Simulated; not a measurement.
# Magnons of Cr

Chromium (Cr), cubic, space group Im3̄m (No. 229), with a = 2.884 Å. Magnons computed with PBEsol, from exchange couplings between the atomic moments.

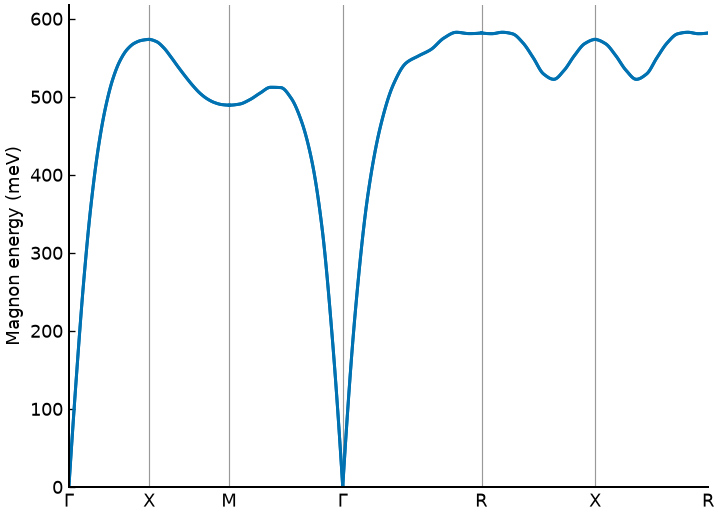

The order computed is antiferromagnetic, with moments of 0.93 μB on Cr. Of the magnetic orders that were compared for this material it has the lowest energy; the real crystal may still order differently. Two branches, one for each magnetic atom of the cell and coinciding, reach up to 582.5 meV, at R. From Γ towards X the energy starts out roughly in proportion to the wavevector, as it should in an antiferromagnet. The path runs in the Brillouin zone of the magnetic cell, which is smaller than that of the crystal. The calculation is adiabatic: no gap from magnetic anisotropy, and no damping, which in a metal can wash out the upper branches.

Measured cost: 5.3 min on 4 threads of Arm Neoverse V2, shared host (SCF, exchange couplings and bands, from a saved state, PBEsol, spin-polarised, Cr, 2 atoms, k-mesh 10×20×20, cutoff 420 eV). The earlier runs whose files it reads are not counted.
